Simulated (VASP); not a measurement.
# A single sheet of In3Te4: what the settings do to the work function, part 2 of 5

How far does the level below the vacuum of a single sheet of In3Te4 depend on the numerical settings, and how far on the functional?

VASP 6.6.1, plane waves and PAW; the level of theory is named at each step.

So far, highest filled level below the vacuum (eV): step 2 (the base run) 5.00.

### 3. Another mesh, mesh points along a 3, k-mesh 3×3×1

Level of this step: PBEsol; plane waves and PAW (Te, In) (VASP).

The mesh decides how well the Fermi level or the band edge is found.

File INCAR:

```
SYSTEM = In3Te4
PREC = Normal
ENCUT = 350
EDIFF = 1E-06
NELM = 120
ISMEAR = 0
SIGMA = 0.05
LREAL = .FALSE.
ALGO = Normal
GGA = PS
NBANDS = 23
LORBIT = 11
LWAVE = .FALSE.
LCHARG = .FALSE.
NCORE = 4
IDIPOL = 3
LDIPOL = .TRUE.
DIPOL = 0.5 0.5 0.5
LVHAR = .TRUE.
LVACPOTAV = .TRUE.
```

File POSCAR:

```
In3Te4
1.0
    4.3405758950      0.0000000000      0.0000000000
   -2.1702879470      3.7590489920      0.0000000000
    0.0000000000      0.0000000000     25.6978597092
Te In
4 3
Direct
    0.6666666670      0.3333333330      0.7081469010
    0.3333333330      0.6666666670      0.5690649370
    0.0000000000      0.0000000000      0.4309350630
    0.6666666670      0.3333333330      0.2918530990
    0.0000000000      0.0000000000      0.6508141500
    0.6666666670      0.3333333330      0.5000000000
    0.3333333330      0.6666666670      0.3491858500
```

File KPOINTS:

```
Automatic mesh
0
Gamma
3 3 1
0 0 0
```

Potentials, in the order of the species: Te and In (PBE family, release 64).

Command:

```sh
$ mpirun -np 4 vasp_std
```

Log:

```text
[banner, memory and clock lines left out]
running    4 mpi-ranks, on    1 nodes
 distrk:  each k-point on    4 cores,    1 groups
 distr:  one band on    4 cores,    1 groups

 POSCAR found type information on POSCAR TeIn
 POSCAR found :  2 types and       7 ions
 [... a notice as in an earlier step ...]

 LDA part: xc-table for (Slater+PW92), standard interpolation
 POSCAR, INCAR and KPOINTS ok, starting setup
 FFT: planning ... GRIDC
 FFT: planning ... GRID_SOFT
 FFT: planning ... GRID
 WAVECAR not read
 entering main loop
       N       E                     dE             d eps       ncg     rms          rms(c)
DAV:   1     0.160824262271E+03    0.16082E+03   -0.81679E+03   138   0.749E+02
DAV:   2    -0.643450737657E+01   -0.16726E+03   -0.16239E+03   198   0.147E+02
DAV:   3    -0.236844893634E+02   -0.17250E+02   -0.17035E+02   173   0.517E+01
DAV:   4    -0.244388920346E+02   -0.75440E+00   -0.75331E+00   204   0.126E+01
DAV:   5    -0.244595403246E+02   -0.20648E-01   -0.20647E-01   213   0.237E+00    0.886E+00
DAV:   6    -0.240772148406E+02    0.38233E+00   -0.47535E-01   180   0.244E+00    0.580E+00
DAV:   7    -0.240271618468E+02    0.50053E-01   -0.60468E-01   174   0.305E+00    0.155E+00
DAV:   8    -0.239900139496E+02    0.37148E-01   -0.20029E-01   166   0.228E+00    0.803E-01
DAV:   9    -0.239839542265E+02    0.60597E-02   -0.51452E-02   159   0.953E-01    0.539E-01
DAV:  10    -0.239848182099E+02   -0.86398E-03   -0.23815E-02   196   0.679E-01    0.248E-01
DAV:  11    -0.239835380800E+02    0.12801E-02   -0.13986E-02   182   0.490E-01    0.122E-01
DAV:  12    -0.239833100132E+02    0.22807E-03   -0.11806E-03   159   0.182E-01    0.648E-02
DAV:  13    -0.239833014008E+02    0.86124E-05   -0.35463E-04   189   0.779E-02    0.399E-02
DAV:  14    -0.239832954996E+02    0.59012E-05   -0.13764E-04   174   0.430E-02    0.389E-02
DAV:  15    -0.239833062271E+02   -0.10727E-04   -0.27226E-05   173   0.245E-02    0.266E-02
DAV:  16    -0.239833341406E+02   -0.27914E-04   -0.13248E-05   159   0.141E-02    0.771E-03
DAV:  17    -0.239833525351E+02   -0.18395E-04   -0.14910E-05   166   0.134E-02    0.994E-03
DAV:  18    -0.239833607542E+02   -0.82191E-05   -0.14221E-06   125   0.570E-03    0.987E-03
DAV:  19    -0.239833806290E+02   -0.19875E-04   -0.28113E-06   142   0.573E-03    0.553E-03
DAV:  20    -0.239833922237E+02   -0.11595E-04   -0.14422E-06   134   0.407E-03    0.272E-03
DAV:  21    -0.239834024349E+02   -0.10211E-04   -0.16547E-07   118   0.167E-03    0.172E-03
DAV:  22    -0.239834141763E+02   -0.11741E-04   -0.28218E-07   126   0.160E-03    0.123E-03
DAV:  23    -0.239834191022E+02   -0.49259E-05   -0.10138E-07    97   0.971E-04    0.916E-04
DAV:  24    -0.239834218309E+02   -0.27287E-05   -0.75541E-08   104   0.775E-04    0.113E-03
DAV:  25    -0.239834220709E+02   -0.23997E-06   -0.14508E-08    90   0.425E-04
 [... a notice as in an earlier step ...]

   1 F= -.23983422E+02 E0= -.23973893E+02  d E =-.190586E-01
```

It took 8.6 s on 4 MPI ranks of Intel Xeon Platinum 8259CL at 2.50GHz (Skylake/Cascade Lake), shared host; peak memory 0.52 GiB; 32 s of CPU time.

OUTCAR, selected parts (step 3):

```text
 Found      3 irreducible k-points:

   k-points           NKPTS =      3   k-points in BZ     NKDIM =      3   number of bands    NBANDS=     23

   NELECT =      33.0000    total number of electrons

 E-fermi :  -0.4098

 k-point     1 :       0.0000    0.0000    0.0000
  band No.  band energies     occupation
    ...
     12      -0.5982      2.00000
     13      -0.4852      1.96702
     14      -0.4852      1.96702
     15      -0.4296      1.42548
     16      -0.4296      1.42547
     17       0.3589      0.00000
     18       1.2541      0.00000
     19       1.7672      0.00000
     20       2.2018      0.00000
     21       3.2315      0.00000
    ...

 k-point     2 :       0.3333    0.0000    0.0000
  band No.  band energies     occupation
    ...
     13      -1.5212      2.00000
     14      -1.0615      2.00000
     15      -0.6973      2.00000
     16      -0.4680      1.90009
     17      -0.4554      1.80241
     18       0.6201      0.00000
     19       1.7926      0.00000
     20       2.7337      0.00000
     21       3.8255      0.00000
     22       3.8696      0.00000
    ...

  Total       -1.2898432     -1.2898432     -4.6324645     -0.0000000      0.0000000      0.0000000
  in kB       -4.9286186     -4.9286186    -17.7011055     -0.0000000      0.0000000      0.0000000
  external PRESSURE =      -9.1861142 kB  Pullay stress =       0.0000000 kB

 POSITION                                       TOTAL-FORCE (eV/Angst)
 -----------------------------------------------------------------------------------
      2.17029      1.25302     18.19786        -0.000000      0.000000     -0.244006
     -0.00000      2.50603     14.62375         0.000000     -0.000000      0.183642
      0.00000      0.00000     11.07411        -0.000000     -0.000000     -0.183642
      2.17029      1.25302      7.50000        -0.000000      0.000000      0.244006
      0.00000      0.00000     16.72453         0.000000      0.000000     -0.342699
      2.17029      1.25302     12.84893         0.000000      0.000000      0.000000
     -0.00000      2.50603      8.97333        -0.000000     -0.000000      0.342699
 -----------------------------------------------------------------------------------
    total drift:                               -0.000001      0.000001     -0.000018

  FREE ENERGIE OF THE ION-ELECTRON SYSTEM (eV)
  ---------------------------------------------------
  free  energy   TOTEN  =       -23.9834220709 eV

  energy  without entropy=      -23.9643634337  energy(sigma->0) =      -23.97389275

 vacuum level on the upper side and lower side of the slab         5.128         5.128

 total charge
# of ion       s       p       d       tot
------------------------------------------
    1        1.382   1.985   0.016   3.384
    2        1.380   1.957   0.025   3.362
    3        1.380   1.957   0.025   3.362
    4        1.382   1.985   0.016   3.384
    5        1.169   1.059   0.164   2.391
    6        1.268   0.950   0.146   2.364
    7        1.169   1.059   0.164   2.391
--------------------------------------------------
tot          9.131  10.951   0.556  20.638

[... 8 parts as in an earlier step ...]

[... 3 further parts left out ...]
```

This step gave:

```yaml
electronic_cycles: 25
free_energy_toten: -23.98 eV
energy_at_zero_smearing: -23.97 eV
fermi_energy: -0.4098 eV
vacuum_levels: 5.128, 5.128 eV
work_functions_of_the_upper_and_lower_face: 5.538, 5.538 eV
highest_filled_level_below_the_vacuum: 5.538 eV
```

Force by atom:

```csv
atom,x (eV/Å),y (eV/Å),z (eV/Å),size
Te1,0.000,0.000,-0.244,0.244
Te2,0.000,0.000,0.184,0.184
Te3,0.000,0.000,-0.184,0.184
Te4,0.000,0.000,0.244,0.244
In5,0.000,0.000,-0.343,0.343
In6,0.000,0.000,0.000,0.000
In7,0.000,0.000,0.343,0.343
```

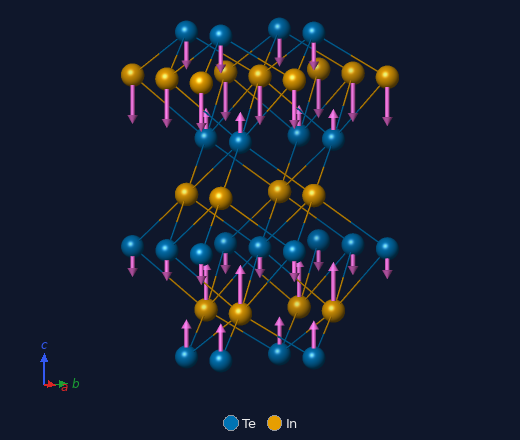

Force as arrows, the longest 0.343 eV/Å. 2×2×1 cells are drawn. Some periodic images of atoms are drawn too.

Against the base run its depth below the vacuum changes by +0.54 eV and the energy by +103.8 meV an atom.

### 4. Another mesh, mesh points along a 6, k-mesh 6×6×1

Changes to INCAR since step 3:

```diff
@@ -14,3 +14,3 @@
 LCHARG = .FALSE.
-NCORE = 4
+KPAR = 4
 IDIPOL = 3
```

POSCAR is that of step 3.

File KPOINTS:

```
Automatic mesh
0
Gamma
6 6 1
0 0 0
```

Command:

```sh
$ mpirun -np 4 vasp_std
```

Log:

```text
[banner, memory and clock lines left out]
running    4 mpi-ranks, on    1 nodes
[...]
[... a notice as in an earlier step ...]

 LDA part: xc-table for (Slater+PW92), standard interpolation
 POSCAR, INCAR and KPOINTS ok, starting setup
[...]
entering main loop
       N       E                     dE             d eps       ncg     rms          rms(c)
DAV:   1     0.161112297539E+03    0.16111E+03   -0.81563E+03   322   0.750E+02
DAV:   2    -0.720475796108E+01   -0.16832E+03   -0.16219E+03   487   0.146E+02
DAV:   3    -0.243192873600E+02   -0.17115E+02   -0.16945E+02   392   0.513E+01
DAV:   4    -0.250914562249E+02   -0.77217E+00   -0.77115E+00   484   0.125E+01
[...]
DAV:  22    -0.246903855657E+02   -0.21331E-05   -0.44621E-08   252   0.891E-04    0.131E-03
DAV:  23    -0.246903873184E+02   -0.17527E-05   -0.45064E-08   245   0.634E-04    0.486E-04
DAV:  24    -0.246903874151E+02   -0.96677E-07   -0.94915E-09   203   0.335E-04
 [... a notice as in an earlier step ...]

   1 F= -.24690387E+02 E0= -.24686618E+02  d E =-.753872E-02
```

Run time: 18 s. Hardware: 4 MPI ranks; peak memory 0.91 GiB.

From OUTCAR (step 4):

```text
  Total       -3.6273319     -3.6273319     -3.0207681     -0.0000000      0.0000000     -0.0000000
  in kB      -13.8603941    -13.8603941    -11.5426537     -0.0000000      0.0000000     -0.0000000
  external PRESSURE =     -13.0878140 kB  Pullay stress =       0.0000000 kB

 POSITION                                       TOTAL-FORCE (eV/Angst)
 -----------------------------------------------------------------------------------
      2.17029      1.25302     18.19786         0.000000     -0.000000     -0.282060
     -0.00000      2.50603     14.62375        -0.000000     -0.000000      0.005000
      0.00000      0.00000     11.07411         0.000000     -0.000000     -0.005000
      2.17029      1.25302      7.50000        -0.000000      0.000000      0.282060
      0.00000      0.00000     16.72453         0.000000     -0.000000     -0.000524
      2.17029      1.25302     12.84893        -0.000000     -0.000000     -0.000000
     -0.00000      2.50603      8.97333        -0.000000      0.000000      0.000524
 -----------------------------------------------------------------------------------
    total drift:                               -0.000001      0.000001     -0.000018

  FREE ENERGIE OF THE ION-ELECTRON SYSTEM (eV)
  ---------------------------------------------------
  free  energy   TOTEN  =       -24.6903874151 eV

  energy  without entropy=      -24.6828486994  energy(sigma->0) =      -24.68661806

[... 1 part as in an earlier step ...]

[... 2 further parts left out ...]
[key lines of the parts left out:]
E-fermi :  -0.0168
```

Against the base run its depth below the vacuum changes by +0.21 eV and the energy by +2.0 meV an atom.

### 5. Another mesh, mesh points along a 12, k-mesh 12×12×1

INCAR is that of step 4.

POSCAR is that of step 4.

File KPOINTS:

```
Automatic mesh
0
Gamma
12 12 1
0 0 0
```

Command:

```sh
$ mpirun -np 4 vasp_std
```

Log:

```text
[... set-up lines as in an earlier step ...]
 entering main loop
       N       E                     dE             d eps       ncg     rms          rms(c)
DAV:   1     0.164847524095E+03    0.16485E+03   -0.81574E+03   874   0.750E+02
DAV:   2    -0.665490503398E+01   -0.17150E+03   -0.16631E+03  1271   0.148E+02
DAV:   3    -0.242993868434E+02   -0.17644E+02   -0.17445E+02  1091   0.521E+01
DAV:   4    -0.251043009804E+02   -0.80491E+00   -0.80384E+00  1327   0.128E+01
[...]
DAV:  22    -0.247109267928E+02   -0.34050E-05   -0.67937E-08   689   0.104E-03    0.150E-03
DAV:  23    -0.247109289986E+02   -0.22058E-05   -0.49377E-08   661   0.682E-04    0.136E-03
DAV:  24    -0.247109296145E+02   -0.61595E-06   -0.22430E-08   633   0.527E-04
 [... a notice as in an earlier step ...]

   1 F= -.24710930E+02 E0= -.24709338E+02  d E =-.318362E-02
```

The job ended after 36 s (4 MPI ranks; peak memory 1.1 GiB).

Parts of OUTCAR (step 5):

```text
  Total       -3.6351208     -3.6351208     -3.2350942     -0.0000000     -0.0000000      0.0000000
  in kB      -13.8901565    -13.8901565    -12.3616150     -0.0000000     -0.0000000      0.0000000
  external PRESSURE =     -13.3806427 kB  Pullay stress =       0.0000000 kB

 POSITION                                       TOTAL-FORCE (eV/Angst)
 -----------------------------------------------------------------------------------
      2.17029      1.25302     18.19786        -0.000000      0.000000     -0.294898
     -0.00000      2.50603     14.62375        -0.000000     -0.000000      0.009695
      0.00000      0.00000     11.07411        -0.000000     -0.000000     -0.009695
      2.17029      1.25302      7.50000         0.000000     -0.000000      0.294898
      0.00000      0.00000     16.72453         0.000000      0.000000     -0.012579
      2.17029      1.25302     12.84893        -0.000000      0.000000     -0.000000
     -0.00000      2.50603      8.97333        -0.000000     -0.000000      0.012579
 -----------------------------------------------------------------------------------
    total drift:                               -0.000001      0.000001     -0.000018

  FREE ENERGIE OF THE ION-ELECTRON SYSTEM (eV)
  ---------------------------------------------------
  free  energy   TOTEN  =       -24.7109296145 eV

  energy  without entropy=      -24.7077459967  energy(sigma->0) =      -24.70933781

[... 1 part as in an earlier step ...]

[... 2 further parts left out ...]
[key lines of the parts left out:]
E-fermi :   0.0934
```

Against the base run its depth below the vacuum changes by +0.11 eV and the energy by -1.3 meV an atom.

### 6. Comparing the runs

Times are for 4 MPI ranks of Intel Xeon Platinum 8259CL at 2.50GHz (Skylake/Cascade Lake), shared host. Results by setting:

```csv
no.,mesh points along a,highest filled level below the vacuum (eV),energy at zero smearing (eV),time,memory (GiB)
1,3,5.538,-23.97,8.6 s,0.52
2,6,5.214,-24.69,18 s,0.91
3,12,5.106,-24.71,36 s,1.1
```

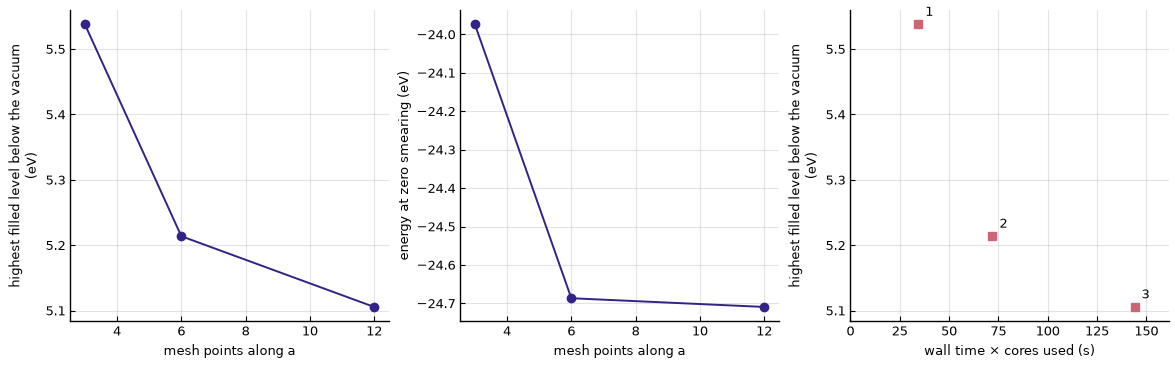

The series as plots; the last panel sets the first result against cost, with the runs numbered as in the table.

(Part 2 of 5 ends here.)

[Lines on the potential files, build, host, timing and source positions are cut from VASP's logs without a mark.]

[Logs are printed without paths, hosts, clocks, repeated set-up lines and the standing remarks that a program may print on its own settings, such as how far it seeks lower states.]

[Hosts, paths, dates, database ids (printed as entryN), source tags and the programs' standing remarks are cut or masked in the printed files.]

[Runs that stopped without an error message from VASP are left out.]

[In band tables of VASP the shares of atoms and orbitals are scaled to a sum of 1 inside the atoms' spheres.]
